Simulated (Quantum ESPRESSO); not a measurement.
# Magnetism of CrO₂ against volume

CrO₂ (space group P4₂/mnm, No. 136), a = 4.421 Å and c = 2.917 Å. Three magnetic states were followed over a range of volumes, calculated in Quantum ESPRESSO with the PBE+U functional (a plane-wave cutoff of 544 eV and 8 × 8 × 8 k-points), with U = 3.5 eV on Cr d; the cell was scaled and nothing relaxed.

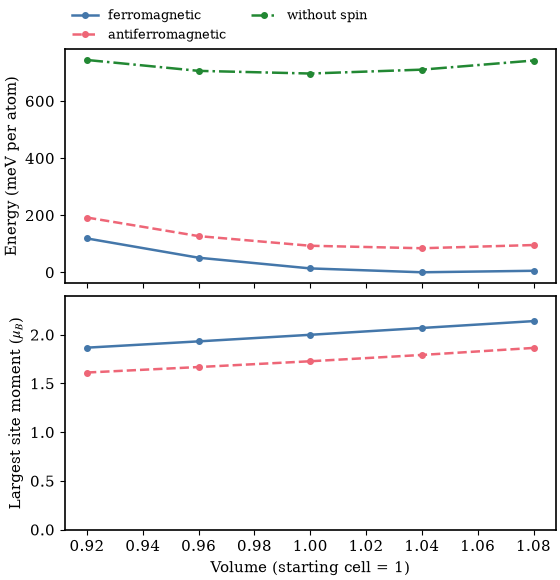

In the antiferromagnetic state all 8 magnetic neighbours at 3.45 Å are antiparallel. Of the states tried, the ferromagnetic one is lowest at every volume. In the ferromagnetic state the largest moment grows from 1.87 to 2.14 μB as the cell expands from 0.92 to 1.08. The magnetic state wants more room: its energy is lowest near 1.05, that without spin near 1.00. This is the magnetovolume effect. The measured Curie temperature is about 393 K (arXiv:cond-mat/0701671).

Wall times in the study that this comes from, which may hold more runs than are used here (Quantum ESPRESSO's pw.x, SCF, CrO2, 6 atoms, k-mesh 8×8×8, cutoff 544.2 eV), all on 2 MPI ranks of Intel Xeon 6975P-C (Granite Rapids), shared host:

| level | runs | wall time |
| --- | --- | --- |
| PBE+U, spin-polarised | 10 | 62 s to 2.4 min each |
| PBE+U | 5 | 36 to 64 s each |

[This study's Quantum ESPRESSO runs used version 7.5.]
